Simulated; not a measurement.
**C_O (−2) in a 72-atom cell of ZnO (P6_3mc)**

Aim: the structure, spin and electronic states of C_O in ZnO (P6_3mc) with charge −2. The model is a cell of 72 host atoms with 1 O taken out and 1 C put in.

Calculated with an electronic-structure code; plane-wave PAW DFT, PBE; relaxation and single points of a defect supercell at fixed charge in a uniform background.

## Step 1: The structure

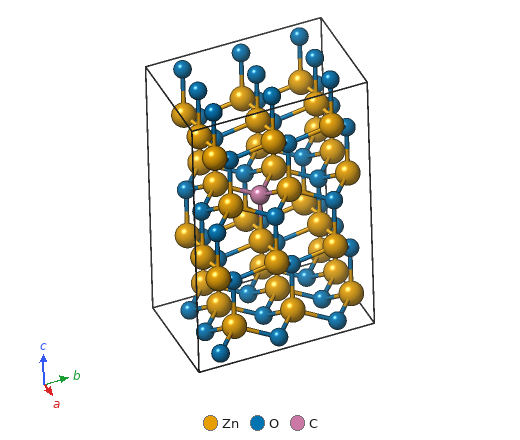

The starting structure, seen slightly off an axis (zinc orange, oxygen blue, carbon pink). Some periodic images of atoms are drawn too.

The cell holds 72 atoms: 36 Zn, 35 O and 1 C. Cell: a = 9.840 Å, b = 9.840 Å, c = 10.588 Å, α = 90.0°, β = 90.0°, γ = 120.0°. It derives from ZnO (space group P6_3mc). Nearest the centre at fractional (0.556, 0.444, 0.440): C36 at 0.00 Å, Zn30 at 2.00 Å, Zn62 at 2.00 Å, Zn38 at 2.00 Å, Zn33 at 2.01 Å, O31 at 3.25 Å, O27 at 3.25 Å, O59 at 3.25 Å. The cell carries charge −2.

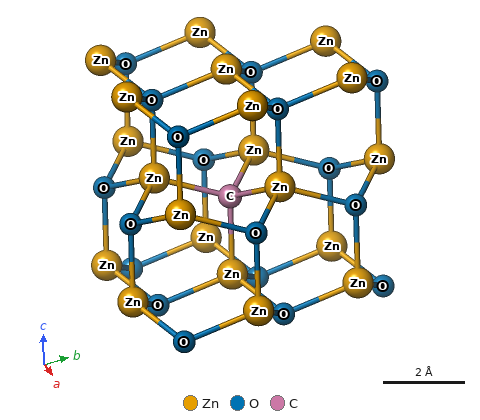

The atoms within 5 Å of the centre.

As a file:

```xyz
72
Lattice="9.8399 0.0000 0.0000 -4.9199 8.5216 0.0000 0.0000 0.0000 10.5879" Properties=species:S:1:pos:R:3 pbc="T T T"
Zn    1.6400    0.9468    2.6547
Zn    0.0000    1.8937    0.0077
O     0.0000    1.8937    2.0146
O     1.6400    0.9468    4.6616
Zn    1.6400    0.9468    7.9487
Zn    0.0000    1.8937    5.3017
O     0.0000    1.8937    7.3085
O     1.6400    0.9468    9.9555
Zn    0.0000    3.7874    2.6547
Zn   -1.6400    4.7342    0.0077
O    -1.6400    4.7342    2.0146
O     0.0000    3.7874    4.6616
Zn    0.0000    3.7874    7.9487
Zn   -1.6400    4.7342    5.3017
O    -1.6400    4.7342    7.3085
O     0.0000    3.7874    9.9555
Zn   -1.6400    6.6279    2.6547
Zn   -3.2800    7.5747    0.0077
O    -3.2800    7.5747    2.0146
O    -1.6400    6.6279    4.6616
Zn   -1.6400    6.6279    7.9487
Zn   -3.2800    7.5747    5.3017
O    -3.2800    7.5747    7.3085
O    -1.6400    6.6279    9.9555
Zn    4.9199    0.9468    2.6547
Zn    3.2800    1.8937    0.0077
O     3.2800    1.8937    2.0146
O     4.9199    0.9468    4.6616
Zn    4.9199    0.9468    7.9487
Zn    3.2800    1.8937    5.3017
O     3.2800    1.8937    7.3085
O     4.9199    0.9468    9.9555
Zn    3.2800    3.7874    2.6547
Zn    1.6400    4.7342    0.0077
O     1.6400    4.7342    2.0146
C     3.2800    3.7874    4.6616
Zn    3.2800    3.7874    7.9487
Zn    1.6400    4.7342    5.3017
O     1.6400    4.7342    7.3085
O     3.2800    3.7874    9.9555
Zn    1.6400    6.6279    2.6547
Zn    0.0000    7.5747    0.0077
O     0.0000    7.5747    2.0146
O     1.6400    6.6279    4.6616
Zn    1.6400    6.6279    7.9487
Zn    0.0000    7.5747    5.3017
O     0.0000    7.5747    7.3085
O     1.6400    6.6279    9.9555
Zn    8.1999    0.9468    2.6547
Zn    6.5599    1.8937    0.0077
O     6.5599    1.8937    2.0146
O     8.1999    0.9468    4.6616
Zn    8.1999    0.9468    7.9487
Zn    6.5599    1.8937    5.3017
O     6.5599    1.8937    7.3085
O     8.1999    0.9468    9.9555
Zn    6.5599    3.7874    2.6547
Zn    4.9199    4.7342    0.0077
O     4.9199    4.7342    2.0146
O     6.5599    3.7874    4.6616
Zn    6.5599    3.7874    7.9487
Zn    4.9199    4.7342    5.3017
O     4.9199    4.7342    7.3085
O     6.5599    3.7874    9.9555
Zn    4.9199    6.6279    2.6547
Zn    3.2800    7.5747    0.0077
O     3.2800    7.5747    2.0146
O     4.9199    6.6279    4.6616
Zn    4.9199    6.6279    7.9487
Zn    3.2800    7.5747    5.3017
O     3.2800    7.5747    7.3085
O     4.9199    6.6279    9.9555
```

Screening for the image-charge correction: ε∞ = (5.21, 5.21, 5.27), ε0 = (10.46, 10.46, 11.47), from a response run on this crystal (DFPT, PBE) at that run's own cell.

The cell's shortest repeat is 9.8 Å.

The total moment is held at 2 μB.

## Step 2: Geometry, PBE

Random displacements of about 0.03 Å break the site symmetry at the start, so that the relaxation can reach a distorted minimum if there is one. Forces are taken at the zone centre alone. The cell holds 2 electrons more than the neutral one, with a uniform background that keeps it neutral on the whole. The moment is locked at 2 μB to get this spin state; other moments, where tried, are runs of their own.

Input file qm2_M2.relax_smeared/input.yaml:

```yaml
crystal:
  lattice:
    - [3.27996292, 0.0, 0.0]
    - [-1.63998146, 2.84053121, 0.0]
    - [0.0, 0.0, 5.29396839]
  atoms:
    - { symbol: Zn, position: [0.66666667, 0.33333333, 0.50145862] }
    - { symbol: Zn, position: [0.33333333, 0.66666667, 0.00145862] }
    - { symbol: O, position: [0.33333333, 0.66666667, 0.38054138] }
    - { symbol: O, position: [0.66666667, 0.33333333, 0.88054138] }
  supercell: [3, 3, 2]
  defects: [{ substitution: { at: 35, symbol: C } }]
total_charge: -2
basis:
  ecutwfc: 420
  xc_grid: 2
hamiltonian:
  xc: pbe
  pseudopotentials: { kind: paw, paw: { folder: soft_1 } }
kpoints:
  mp_grid: { grid: [1, 1, 1] }
magnetization:
  spin_polarized: true
  initial_magnetization: 2
  spin_locking: { lock_magnetization: hard }
scf:
  occupations: { method: fermi_dirac, width: 0.01 }
  max_iter: 60
output:
  forces: true
  charged_corrections:
    epsilon: [5.21, 5.21, 5.27]
    static_epsilon: [10.46, 10.46, 11.47]
relax:
  f_tol: 0.008
  max_steps: 80
  random_displacement: { amplitude: 0.03, seed: 6 }
checkpoint:
  write: "../qm2_M2.relax_smeared.run"
  compress: false
  write_wavefunctions: true
  write_every: 100000
```

Started as:

```bash
$ dft run input.yaml --threads 4 --pin off --max-ram 7536MiB --backend cpu --events-out ev --progress --plain --runs-dir out
```

Numbers of over 12 decimals in the logs are rounded to 6 here.

What it wrote:

```text
[... repeated set-up lines and file paths are left out, and long positions are rounded to six places ...]
Engine: dft, aarch64-unknown-linux-gnu
Pseudopotentials: kind: paw
Pseudopotential: Zn, paw, valence charge 12, recommended cutoff 420 eV (normal), soft_1/Zn.paw
Pseudopotential: O, paw, valence charge 6, recommended cutoff 420 eV (normal), soft_1/O.paw
Pseudopotential: C, paw, valence charge 4, recommended cutoff 420 eV (normal), soft_1/C.paw
Functional definition: PBE
  parameter kappa = 0.804
  parameter beta = 0.066725
  exchange = pbe_x(kappa = kappa, mu = beta*pi^2/3)
  correlation = pbe_c(beta = beta)
Crystal: 72 atoms, lattice volume = 887.815 Å³
Basis set: ecut = 420 eV, 17399 PW (Γ), exchange–correlation on 144×144×144 points (8 copies of the dense FFT grid, shifted against one another)
Bands: 397, of which v1, the nominal top of the filled ones, is band 324 counted from 1 (323 counted from 0)
Symmetry: 1 space group operations
k-points: 1
Non-local potential: Zn, projectors of the file, l = 0: 2, l = 1: 2, l = 2: 3, l = 3: 1
Non-local potential: O, projectors of the file, l = 0: 2, l = 1: 2, l = 2: 1
Non-local potential: C, projectors of the file, l = 0: 2, l = 1: 2, l = 2: 1
PAW form: soft (Blöchl's): semilocal exchange-correlation on the pseudo side does not see the compensation charge
PAW one-centre angular grid: Zn, 590 points (default); XC on 64 Gauss nodes
PAW one-centre angular grid: O, 110 points (default); XC on 64 Gauss nodes
PAW one-centre angular grid: C, 110 points (default); XC on 64 Gauss nodes
Initial density: superposition of atomic densities (chi_scale 0.1, normalization cell, long waves kept (reshape's long-wave potential 0.39 eV rms))
Starting moments: Σ|m| = 2 μB on 72 of 72 sites
Initial wavefunctions: pseudopotential atomic-orbital guess
Functional: x = pbe(κ = 0.804, μ = 0.219515), c = pbe(β = 0.066725)
SCF iter   1: F=—  HF=-139606.958665 eV  |F-HF|=—  |Δ(HF+E_count)|=         —  Δρ=5.22e-2 (↑4.84e-2 ↓5.22e-2)  dr2=8.58e1  dr2_m=6.13e-2  M=2.000 μB ∫|m|=2.000 μB  β_m=0.30  ethr=3.10e-3  ⟨swp⟩=7.0  Hψ=3390  notcnv=0
preconditioner: auto → Kerker (q_TF=auto, 2.589 Å⁻¹)  [metal: Δε(μ)=0.008 eV  Ē_g=13.227 eV  σ=0.010 eV  W_gap=0.20  n_scr=242 (ndim 8)  ℏωp=31.7 eV  f_vac=0.001  D(μ)=48.02/eV (n_scr^D=454)]
spin=Collinear: Kerker preconditioning applied to the charge; magnetization (m = ρ↑ − ρ↓) channel mixes plain (no charge-response kernel on spin).
SCF iter   2: F=—  HF=-139594.336054 eV  |F-HF|=—  |Δ(HF+E_count)|=    1.26e1  Δρ=2.78e-2 (↑2.57e-2 ↓2.78e-2)  dr2=3.94e1  dr2_m=2.02e-2  M=2.000 μB ∫|m|=2.000 μB  β_m=0.45  ethr=3.10e-3  ⟨swp⟩=2.0  Hψ=1510  notcnv=0  defer=128
SCF iter   3: F=—  HF=-139588.614525 eV  |F-HF|=—  |Δ(HF+E_count)|=    5.72e0  Δρ=1.20e-2 (↑9.62e-3 ↓1.20e-2)  dr2=7.42e0  dr2_m=1.35e-1  M=2.000 μB ∫|m|=2.017 μB  β_m=0.54  ethr=3.10e-3  ⟨swp⟩=2.0  Hψ=1510  notcnv=0  defer=128
SCF iter   4: F=—  HF=-139587.823854 eV  |F-HF|=—  |Δ(HF+E_count)|=   7.91e-1  Δρ=5.28e-3 (↑5.28e-3 ↓5.16e-3)  dr2=3.25e0  dr2_m=2.40e-2  M=2.000 μB ∫|m|=2.037 μB  β_m=0.62  ethr=1.14e-3  ⟨swp⟩=2.0  Hψ=1386  notcnv=0  defer=128
SCF iter   5: F=—  HF=-139587.858688 eV  |F-HF|=—  |Δ(HF+E_count)|=   3.48e-2  Δρ=8.74e-3 (↑3.31e-3 ↓8.74e-3)  dr2=8.15e-1  dr2_m=1.41e-1  M=2.000 μB ∫|m|=2.139 μB  β_m=0.72  ethr=5.02e-4  ⟨swp⟩=2.0  Hψ=1386  notcnv=0  defer=128
SCF iter   6: F=—  HF=-139587.890739 eV  |F-HF|=—  |Δ(HF+E_count)|=   3.21e-2  Δρ=3.02e-3 (↑2.07e-3 ↓3.02e-3)  dr2=1.95e-1  dr2_m=2.38e-2  M=2.000 μB ∫|m|=2.096 μB  β_m=0.79  ethr=1.26e-4  ⟨swp⟩=3.0  Hψ=1432  notcnv=0  defer=128
SCF iter   7: F=—  HF=-139587.922688 eV  |F-HF|=—  |Δ(HF+E_count)|=   3.19e-2  Δρ=1.86e-3 (↑1.71e-3 ↓1.86e-3)  dr2=1.20e-1  dr2_m=1.01e-3  M=2.000 μB ∫|m|=2.135 μB  β_m=0.67  ethr=3.00e-5  ⟨swp⟩=2.5  Hψ=1433  notcnv=0  defer=128
SCF iter   8: F=—  HF=-139587.893912 eV  |F-HF|=—  |Δ(HF+E_count)|=   2.88e-2  Δρ=8.80e-4 (↑5.55e-4 ↓8.80e-4)  dr2=3.51e-2  dr2_m=8.60e-4  M=2.000 μB ∫|m|=2.155 μB  β_m=0.79  ethr=1.85e-5  ⟨swp⟩=2.5  Hψ=1264  notcnv=0  defer=128
SCF iter   9: F=—  HF=-139587.893667 eV  |F-HF|=—  |Δ(HF+E_count)|=   2.45e-4  Δρ=5.80e-4 (↑3.63e-4 ↓5.80e-4)  dr2=1.92e-2  dr2_m=3.71e-4  M=2.000 μB ∫|m|=2.158 μB  β_m=0.80  ethr=5.42e-6  ⟨swp⟩=2.0  Hψ=1296  notcnv=0  defer=128
SCF iter  10: F=—  HF=-139587.891568 eV  |F-HF|=—  |Δ(HF+E_count)|=   2.10e-3  Δρ=4.04e-4 (↑2.36e-4 ↓4.04e-4)  dr2=8.58e-3  dr2_m=2.92e-4  M=2.000 μB ∫|m|=2.157 μB  β_m=0.80  ethr=2.97e-6  ⟨swp⟩=2.0  Hψ=1309  notcnv=0  defer=128
SCF iter  11: F=—  HF=-139587.890905 eV  |F-HF|=—  |Δ(HF+E_count)|=   6.63e-4  Δρ=3.45e-4 (↑1.70e-4 ↓3.45e-4)  dr2=4.75e-3  dr2_m=1.93e-4  M=2.000 μB ∫|m|=2.156 μB  β_m=0.75  ethr=1.32e-6  ⟨swp⟩=2.0  Hψ=1262  notcnv=0  defer=128
SCF iter  12: F=—  HF=-139587.890454 eV  |F-HF|=—  |Δ(HF+E_count)|=   4.51e-4  Δρ=2.09e-4 (↑1.06e-4 ↓2.09e-4)  dr2=2.12e-3  dr2_m=6.92e-5  M=2.000 μB ∫|m|=2.152 μB  β_m=0.75  ethr=7.34e-7  ⟨swp⟩=2.0  Hψ=1370  notcnv=0  defer=128
SCF iter  13: F=—  HF=-139587.890154 eV  |F-HF|=—  |Δ(HF+E_count)|=   3.00e-4  Δρ=9.09e-5 (↑7.03e-5 ↓9.09e-5)  dr2=3.94e-4  dr2_m=7.54e-6  M=2.000 μB ∫|m|=2.146 μB  β_m=0.78  ethr=3.27e-7  ⟨swp⟩=2.0  Hψ=1287  notcnv=0  defer=128
SCF iter  14: F=—  HF=-139587.890409 eV  |F-HF|=—  |Δ(HF+E_count)|=   2.56e-4  Δρ=5.36e-5 (↑3.93e-5 ↓5.36e-5)  dr2=2.22e-4  dr2_m=3.00e-6  M=2.000 μB ∫|m|=2.146 μB  β_m=0.78  ethr=6.08e-8  ⟨swp⟩=2.0  Hψ=1307  notcnv=0  defer=128
SCF iter  15: F=—  HF=-139587.890397 eV  |F-HF|=—  |Δ(HF+E_count)|=   1.25e-5  Δρ=4.38e-5 (↑3.02e-5 ↓4.38e-5)  dr2=1.00e-4  dr2_m=2.94e-6  M=2.000 μB ∫|m|=2.146 μB  β_m=0.81  ethr=3.42e-8  ⟨swp⟩=2.0  Hψ=1244  notcnv=0  defer=128
SCF iter  16: F=—  HF=-139587.890391 eV  |F-HF|=—  |Δ(HF+E_count)|=   5.41e-6  Δρ=4.30e-5 (↑3.02e-5 ↓4.30e-5)  dr2=4.63e-5  dr2_m=1.44e-6  M=2.000 μB ∫|m|=2.146 μB  β_m=0.73  ethr=1.55e-8  ⟨swp⟩=2.0  Hψ=1244  notcnv=0  defer=128
SCF iter  17: F=—  HF=-139587.890387 eV  |F-HF|=—  |Δ(HF+E_count)|=   4.18e-6  Δρ=1.92e-5 (↑1.11e-5 ↓1.92e-5)  dr2=2.15e-5  dr2_m=5.87e-7  M=2.000 μB ∫|m|=2.146 μB  β_m=0.77  ethr=7.14e-9  ⟨swp⟩=2.0  Hψ=1243  notcnv=0  defer=128
SCF iter  18: F=—  HF=-139587.890385 eV  |F-HF|=—  |Δ(HF+E_count)|=   1.54e-6  Δρ=1.55e-5 (↑1.13e-5 ↓1.55e-5)  dr2=9.55e-6  dr2_m=1.62e-7  M=2.000 μB ∫|m|=2.147 μB  β_m=0.74  ethr=3.32e-9  ⟨swp⟩=2.0  Hψ=1244  notcnv=0  defer=128
SCF iter  19: F=—  HF=-139587.890384 eV  |F-HF|=—  |Δ(HF+E_count)|=   1.89e-6  Δρ=8.58e-6 (↑6.45e-6 ↓8.58e-6)  dr2=2.90e-6  dr2_m=3.74e-8  M=2.000 μB ∫|m|=2.147 μB  β_m=0.72  ethr=1.47e-9  ⟨swp⟩=2.0  Hψ=1244  notcnv=0  defer=128
[...]
[... the SCF cycles and remarks between the steps are left out from here to the last step ...]
relax step   2: F+E_penalty+E_count = -139588.11534422 eV  Δ(F+E_penalty+E_count) = -2.250e-1 eV  max|allowed force component| = 5.609e-1 eV/Å  Δτ_max = 0.0316 Å  (6 SCF iters, dr2 threshold 4.55e-5 eV, accepted)
relax step   3: F+E_penalty+E_count = -139588.25237976 eV  Δ(F+E_penalty+E_count) = -1.370e-1 eV  max|allowed force component| = 2.503e-1 eV/Å  Δτ_max = 0.1185 Å  (7 SCF iters, dr2 threshold 1.97e-5 eV, accepted)
relax step   4: F+E_penalty+E_count = -139588.25770318 eV  Δ(F+E_penalty+E_count) = -5.323e-3 eV  max|allowed force component| = 2.522e-1 eV/Å  Δτ_max = 0.1054 Å  (8 SCF iters, dr2 threshold 1.25e-5 eV, accepted)
relax step   5: F+E_penalty+E_count = -139588.27987946 eV  Δ(F+E_penalty+E_count) = -2.218e-2 eV  max|allowed force component| = 4.380e-2 eV/Å  Δτ_max = 0.0465 Å  (7 SCF iters, dr2 threshold 1.27e-5 eV, accepted)
relax step   6: F+E_penalty+E_count = -139588.28015102 eV  Δ(F+E_penalty+E_count) = -2.716e-4 eV  max|allowed force component| = 1.409e-2 eV/Å  Δτ_max = 0.0040 Å  (7 SCF iters, dr2 threshold 1.20e-7 eV, accepted)
SCF iter   1: F=—  HF=-139588.279968 eV  |F-HF|=—  |Δ(HF+E_count)|=         —  Δρ=7.12e-5 (↑5.56e-5 ↓7.12e-5)  dr2=6.05e-5  dr2_m=5.95e-6  M=2.000 μB ∫|m|=2.144 μB  β_m=0.30  ethr=8.01e-8  ⟨swp⟩=5.0  Hψ=2131  notcnv=0  defer=128
SCF iter   2: F=—  HF=-139588.280206 eV  |F-HF|=—  |Δ(HF+E_count)|=   2.38e-4  Δρ=5.26e-5 (↑4.04e-5 ↓5.26e-5)  dr2=3.17e-5  dr2_m=3.59e-6  M=2.000 μB ∫|m|=2.144 μB  β_m=0.65  ethr=9.34e-9  ⟨swp⟩=2.0  Hψ=1204  notcnv=0  defer=128
SCF iter   3: F=—  HF=-139588.280206 eV  |F-HF|=—  |Δ(HF+E_count)|=   5.04e-7  Δρ=1.78e-5 (↑8.36e-6 ↓1.78e-5)  dr2=4.23e-6  dr2_m=4.54e-7  M=2.000 μB ∫|m|=2.144 μB  β_m=0.60  ethr=4.89e-9  ⟨swp⟩=2.0  Hψ=1244  notcnv=0  defer=128
SCF iter   4: F=—  HF=-139588.280205 eV  |F-HF|=—  |Δ(HF+E_count)|=   2.74e-7  Δρ=7.66e-6 (↑3.38e-6 ↓7.66e-6)  dr2=6.58e-7  dr2_m=1.29e-7  M=2.000 μB ∫|m|=2.144 μB  β_m=0.80  ethr=6.54e-10  ⟨swp⟩=2.0  Hψ=1307  notcnv=0  defer=128
SCF iter   5: F=—  HF=-139588.280206 eV  |F-HF|=—  |Δ(HF+E_count)|=   2.32e-7  Δρ=3.60e-6 (↑2.96e-6 ↓3.60e-6)  dr2=2.58e-7  dr2_m=1.00e-8  M=2.000 μB ∫|m|=2.144 μB  β_m=0.69  ethr=1.02e-10  ⟨swp⟩=2.5  Hψ=1534  notcnv=0  defer=128
SCF iter   6: F=-139588.280205 eV  HF=-139588.280205 eV  |F-HF|=1.98e-8  |Δ(HF+E_count)|=   6.51e-8  Δρ=1.13e-6 (↑8.23e-7 ↓1.13e-6)  dr2=3.52e-8  dr2_m=1.03e-9  M=2.000 μB ∫|m|=2.144 μB  ethr=9.88e-12  ⟨swp⟩=2.0  Hψ=2724  notcnv=0
SCF 7 converged in 6 iterations: F = -139588.280205 eV  dr2 = 3.52e-8
relax step   7: F+E_penalty+E_count = -139588.28020546 eV  Δ(F+E_penalty+E_count) = -5.444e-5 eV  max|allowed force component| = 5.830e-3 eV/Å  Δτ_max = 0.0023 Å  (6 SCF iters, accepted)
NSCF: frozen V_eff on 1 k-points
the band table was solved once a step of the walk had ended and its energy, with any forces and stress, was formed, with the checks that follow a solve (2752 applications of the Hamiltonian). They found nothing against the state; [...]
SCF converged after 6 iterations
Stability checked in part: among states of this total moment the steps that led to this state did not find it unstable. No probe was made; neither looks for a lower state of another moment (fixed_total_moment; see scf.lower_state_search)
Magnetization: 2.0000 μB (325.0000 up, 323.0000 down)
Absolute magnetization: 2.1495 μB (∫|ρ↑−ρ↓|, with the PAW one-centre terms)
Spin contamination: 0.0073 ħ² per cell (⟨S²⟩ above its minimum at these occupations)
Per-site moments (μB) at R_I (Å): [(0.000560631, 0.821407), (3.410873531812708e-5, 0.823840), (-0.000264493, 0.824226), [... 69 left out ...]
Free energy (F): -139588.280205 eV
Harris-Foulkes:  -139588.280205 eV  (|F-HF|=1.98e-8)
Internal energy: -139588.280205 eV  (E = F + TS)
E sigma→0 (E₀):  -139588.280205 eV
Entropy (-TS):   -0.000001 eV (-0.000 meV/atom)
Fermi energy:    7.648085 (↑ 8.791347, ↓ 7.647774) eV
--- Per-component energies (eV) ---
  E_band       = 906.601602
  E_kinetic    = 11257.580972
  E_local      = -80700.716157  (includes V_loc(G=0)·N_el)
  E_nonlocal   = 31569.812272
  E_hartree    = 30316.858783
  E_xc         = -5358.471211
  E_vxc        = -5069.498812  (∫ρ·V_xc dr)
  E_paw        = -74202.545402  (= ΣΔE_a)
  E_vpaw       = -16784.312083  (= ΣTr[D̂ρ^β])
  E_aug_tail   = 0.016834  (compensation charges beyond the density's cutoff)
  E_ewald      = -52470.816295
  E_smearing   = -0.000001  (= −TS)
  E_closure    = -0.000000  (closes the sum)
  E_deformation_potential = -27.115393  (in the stress; not in F)
  Σ components = -139588.280205   (vs F -139588.280205, Δ=0.00e0)
--- Forces (eV/Å), atoms counted from 1 ---
  atom   1  Zn     0.00025648     0.00033444    -0.00025321
  atom   2  Zn    -0.00021218     0.00007992     0.00045879
  [... 24 atoms left out ...]
  atom  27  O     -0.00013903    -0.00032355     0.00101481
  [... 2 atoms left out ...]
  atom  30  Zn     0.00013543     0.00148648     0.00583009
  atom  31  O      0.00020675    -0.00102292    -0.00008656
  [... 1 atom left out ...]
  atom  33  Zn     0.00136463     0.00300959     0.00197846
  [... 2 atoms left out ...]
  atom  36  C     -0.00276139    -0.00171358    -0.00480818
  [... 1 atom left out ...]
  atom  38  Zn    -0.00140841    -0.00333979     0.00069743
  atom  39  O      0.00009790     0.00076320    -0.00076388
  [... 19 atoms left out ...]
  atom  59  O      0.00115800     0.00039218    -0.00116090
  [... 2 atoms left out ...]
  atom  62  Zn     0.00520164    -0.00106794     0.00062022
  atom  63  O     -0.00067672     0.00016271    -0.00120926
  [... 9 atoms left out ...]
  max |Σ_I F_I| component: 4.69e-5 eV/Å
--- Charged-cell corrections in eV (Makov–Payne, q = -2.000 e, ε = [10.460, 10.460, 11.470]) ---
  F (periodic)     = -139588.280205  (uncorrected; the corrections below are reported, never added to it)
  E_corr1          = +0.791978  (monopole, q²α_M/2ε̄L, of the cell on which ε is isotropic)
  F Makov-Payne    = -139587.488227  (F + E_corr1; no measured alignment; for a localised charge, not one spread in a band: unchecked)
  no potential alignment in this run, which stands beside a crystal: run the host's input off dft write-host-input, and read the two finished runs by dft place-levels (neither reads a slab, a wire or a sheet, whose cell leaves a vacuum)
--- Band table (eV) ---
  k-point 0 ↑: bands = ["-11.1313", "-10.8225", "-10.7755", "-10.7316", [... 389 left out ...] "15.4829", "15.5387", "15.9464", "16.0092"]
  k-point 0 ↓: bands = ["-11.1043", "-10.7835", "-10.7659", "-10.6805", [... 389 left out ...] "15.5094", "15.6280", "16.2474", "16.3209"]
--- Relaxed structure (7 steps of the walk, 7 accepted, 0 SCFs on fresh bases) ---
  F+E_penalty+E_count = -139588.28020546 eV   max|allowed force component| = 5.830e-3 eV/Å
  atoms:
    - { symbol: Zn, position: [0.222773, 0.109868, 0.248576] }
    - { symbol: Zn, position: [0.111433, 0.222013, 0.001656] }
    [... 24 atoms left out ...]
    - { symbol: O, position: [0.441057, 0.214623, 0.181571] }
    [... 2 atoms left out ...]
    - { symbol: Zn, position: [0.443368, 0.219139, 0.499540] }
    - { symbol: O, position: [0.444607, 0.221605, 0.688359] }
    [... 1 atom left out ...]
    - { symbol: Zn, position: [0.551538, 0.435869, 0.249934] }
    [... 2 atoms left out ...]
    - { symbol: C, position: [0.556837, 0.445966, 0.435026] }
    [... 1 atom left out ...]
    - { symbol: Zn, position: [0.449388, 0.558334, 0.506866] }
    - { symbol: O, position: [0.443607, 0.558614, 0.694947] }
    [... 19 atoms left out ...]
    - { symbol: O, position: [0.776707, 0.553853, 0.185341] }
    [... 2 atoms left out ...]
    - { symbol: Zn, position: [0.776322, 0.558229, 0.507020] }
    - { symbol: O, position: [0.782725, 0.558668, 0.695102] }
    [... 9 atoms left out ...]
```

It took 2 min on 4 threads of Arm Neoverse V2, shared host; peak memory 2.3 GiB; 7.9 min of CPU time.

[end of part 1 of 2]

[Logs are printed without paths, hosts, clocks, repeated set-up lines and the standing remarks that a program may print on its own settings, such as how far it seeks lower states.]

[Hosts, paths, dates, database ids (printed as entryN), source tags and the programs' standing remarks are cut or masked in the printed files.]

[A defect's name tells the site on which it was built; relaxed atoms can leave that site.]

[For some hosts the program warned that the k-mesh of the response run may be too coarse for force constants and the static dielectric constant; such warnings are not shown here.]
